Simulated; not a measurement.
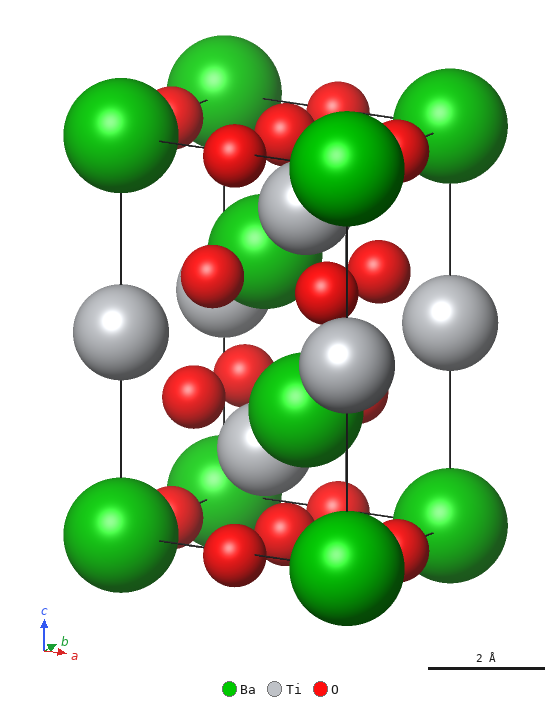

The crystal in a spheres-only representation, seen slightly off an axis. The edges of the conventional unit cell are marked.

BaTiO$_{3}$, space group R3m (No. 160), a = 5.82 Å, b = 5.82 Å, c = 6.96 Å, α = 90.00°, β = 90.00°, γ = 120.00°.

Setup: unnamed code, DFT r2SCAN+U, scalar-relativistic, plane waves, PAW; wavefunction cutoff 500 eV, k-points about 0.26 Å⁻¹ apart, Gaussian smearing of 0.05 eV, U_eff = 4.00 eV on Ti d, no spin polarisation.

**What does the calculation say: metal or gapped?**

A semiconductor at this level, with a gap of 2.70 eV on the k-mesh (the true edges may lie between mesh points, so the gap can be somewhat smaller).

**State the hydrostatic pressure.**

The computed pressure is -7.8 GPa (stretched: it would shrink). The stress isn't hydrostatic: its largest component is 9.8 GPa.

It derives from a structure as deposited in the Crystallography Open Database. The cell was then strained or its atoms displaced on purpose. It was run through an electronic-structure code as a DFT input.

At this level of theory the cell isn't at rest (stretched, at -8 GPa), so its distances can differ from those at equilibrium, the more so the softer the solid.

Time and hardware: the r2SCAN+U single point behind this (5 atoms in its input) needed 9.1 s of wall time on 2 threads of Intel Xeon Platinum 8488C (Sapphire Rapids), with a peak memory of 0.54 GiB. Command: `dft run input.yaml --threads 2 --pin off --max-ram 5120MiB --backend cpu --events-out ev --progress --plain --runs-dir out`. The host was shared with other jobs. The program was a development build.
